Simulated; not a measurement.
Consider Si8N (distorted or defective cell).

The calculation's input:

```
crystal:
  lattice:
    - [4.7218258405, 2.7261474201, 1.8874557466]
    - [-4.7218258405, 2.7261474201, 1.8874557466]
    - [0.0, -5.4522948402, 1.8874557466]
  atoms:
    - { symbol: Si, position: [0.0198044603, 0.7179030939, 0.5216794332] }
    - { symbol: Si, position: [0.9801955397, 0.2820969061, 0.4783205668] }
    - { symbol: Si, position: [0.7140043589, 0.7140043589, 0.7140043589] }
    - { symbol: Si, position: [0.2820969061, 0.4783205668, 0.9801955397] }
    - { symbol: Si, position: [0.4783205668, 0.9801955397, 0.2820969061] }
    - { symbol: Si, position: [0.7179030939, 0.5216794332, 0.0198044603] }
    - { symbol: Si, position: [0.2859956411, 0.2859956411, 0.2859956411] }
    - { symbol: Si, position: [0.5216794332, 0.0198044603, 0.7179030939] }
    - { symbol: "N", position: [0.3012364272, -0.2283205668, -1.1468622063] }
basis:
  ecutwfc: 420
kpoints:
  mp_grid: { grid: [6, 6, 6] }
hamiltonian:
  xc: pbe
  pseudopotentials: { kind: paw, paw: { folder: soft_1 } }
scf:
  occupations: { method: gaussian, width: 0.15 }
output:
  forces: true
  stress: true
  eigenvalues: true
  write_density: true
  write_potential: true
  elf: true
  volumetric_format: npy
```

Run with:

```sh
dft run input.yaml --threads 4 --pin off --max-ram 8192MiB --backend cpu --events-out ev --progress --plain --runs-dir out
```

A point of a scan over the structure, not its minimum; not relaxed (largest force 1.8 eV/Å); computed pressure about 3 GPa in this cell; computed without spin polarisation; PAW files of the earlier set (soft_1).

Computed with an electronic-structure code, DFT PBE, scalar-relativistic, plane waves, PAW.

Predict the valence pseudo-density and electron localisation function between the atoms.

Si–N (1.88 Å): ρ at the midpoint is about 0.77 e/Å³; the ELF peaks at about 0.85 between the atoms.
Si–Si (2.36 Å): ρ at the midpoint is about 0.51 e/Å³; the ELF peaks at about 0.90 between the atoms.
Si–N (2.01 Å): ρ at the midpoint is about 0.6 e/Å³; the ELF peaks at about 0.80 between the atoms.

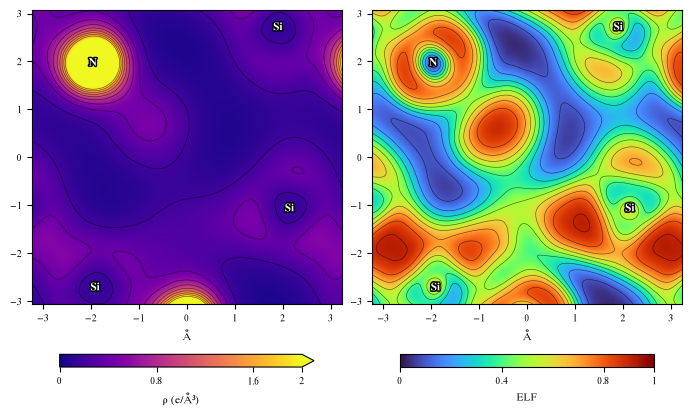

Computed valence pseudo-density and electron localisation function on the (100) plane of the calculation cell, in this order. Atoms just off the plane (Si, 0.9 Å away) can leave unmarked features too.

Core electrons are frozen (PAW), and the valence fields are smoothed inside the atomic spheres.

The PBE single point behind this (9 atoms in its input) needed 17 s of wall time on 4 threads of Arm Neoverse V1, with a peak memory of 0.64 GiB. The host was shared, and the program was a development build.
